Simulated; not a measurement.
# Nuclear frequencies near O₂⁻ on a Br site in LiBr

An unpaired electron shifts the frequencies at which nearby nuclei flip to |ν ± A/2|, with ν the Larmor frequency and A the hyperfine coupling. The lines are drawn for couplings from density-functional theory, for O₂⁻ on a Br site in LiBr at 335.1 mT and for the field along each principal axis of each nucleus. A dotted line marks the bare Larmor frequency where the scale includes it. Quadrupole splittings are left out. Not all nuclei near the centre are drawn. The functional is PBE. Atoms that lie as near to a neighbouring centre as to this one are left out, among them all Br atoms, whose nuclei therefore don't show.

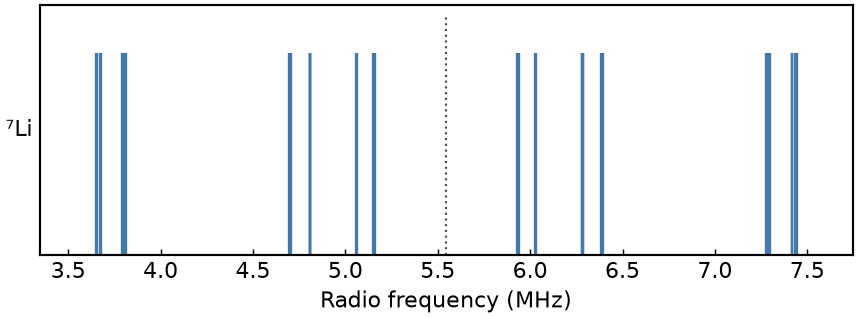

For ⁷Li the nuclear Larmor frequency at this field is 5.55 MHz. The most strongly coupled one drawn (3.79 MHz along its principal axis of largest coupling) gives lines at 3.65 and 7.44 MHz, which lie on both sides of the Larmor frequency and differ by the coupling.

Values given without a source come from calculations.

Wall times in the study that this comes from, which may hold more runs than are used here (Li8Br7O2, 17 atoms, k-mesh 2×2×2), on shared hosts:

| program | run | level | cutoff | hardware | wall time |
| --- | --- | --- | --- | --- | --- |
| unnamed code | relaxation of atoms | PBE, spin-polarised | 420 eV | 4 threads of Arm Neoverse V2 | 18 s |
| unnamed code | SCF | PBE, spin-polarised | 420 eV | 4 threads of Arm Neoverse V2 | 7.3 s |
